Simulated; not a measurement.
Here is a crystal structure:

```cif
data_structure
_symmetry_space_group_name_H-M 'P 1'
_symmetry_Int_Tables_number 1
_cell_length_a 5.2214
_cell_length_b 5.2214
_cell_length_c 5.2214
_cell_angle_alpha 90.000
_cell_angle_beta 90.000
_cell_angle_gamma 90.000
_cell_volume 142.35
loop_
_atom_site_label
_atom_site_type_symbol
_atom_site_fract_x
_atom_site_fract_y
_atom_site_fract_z
_atom_site_occupancy
Mn1 Mn 0.00000 0.00000 0.00000 1
Se1 Se 0.50000 0.00000 0.00000 1
Mn2 Mn 0.00000 0.50000 0.50000 1
Se2 Se 0.50000 0.50000 0.50000 1
Mn3 Mn 0.50000 0.00000 0.50000 1
Se3 Se 0.00000 0.00000 0.50000 1
Mn4 Mn 0.50000 0.50000 0.00000 1
Se4 Se 0.00000 0.50000 0.00000 1
```

> Summarise the structure in words.

The formula is MnSe. Space group Fm-3m (No. 225), lattice face-centred cubic. This arrangement goes by the name rock salt (NaCl type). In the cell are 4 Mn, 4 Se, which makes 4 formula units. About every Mn there are six Se in an octahedral arrangement at 2.61 Å. Se is coordinated by six Mn in an octahedral arrangement at 2.61 Å. The bonds build a three-dimensional framework.

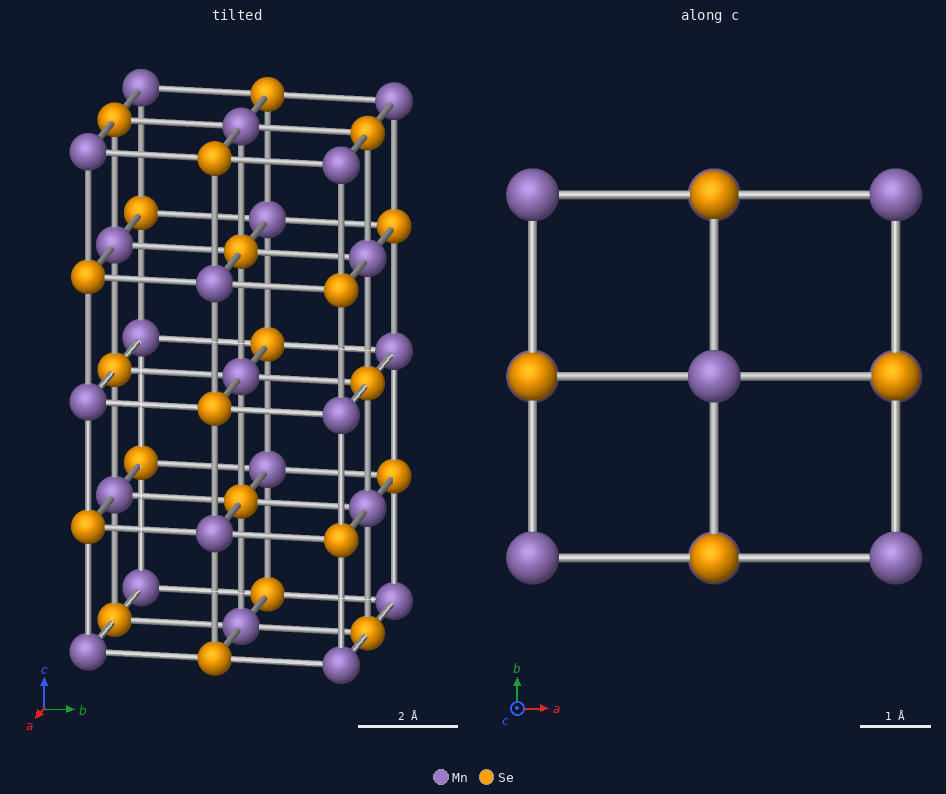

Ball-and-stick representation of a periodic structure, projected slightly off an axis and along the c axis. Shown are 1×1×2 repeats of the conventional unit cell, one of them outlined in solid lines. Colours: manganese light purple, selenium orange.

Starting structure: a structure as deposited in the Crystallography Open Database. The cell was then strained or its atoms displaced on purpose. It went into a calculation with the program.

Timing: the PBEsol single point behind this (2 atoms in its input) took 2.4 s of wall time on 4 threads of Intel Xeon Platinum 8259CL (Skylake/Cascade Lake), with a peak memory of 0.41 GiB. Launch command: `dft run input.yaml --threads 4 --pin off --max-ram 7168MiB --backend cpu --events-out ev --progress --plain --runs-dir out`. The host was shared with other jobs. The program was a development build.
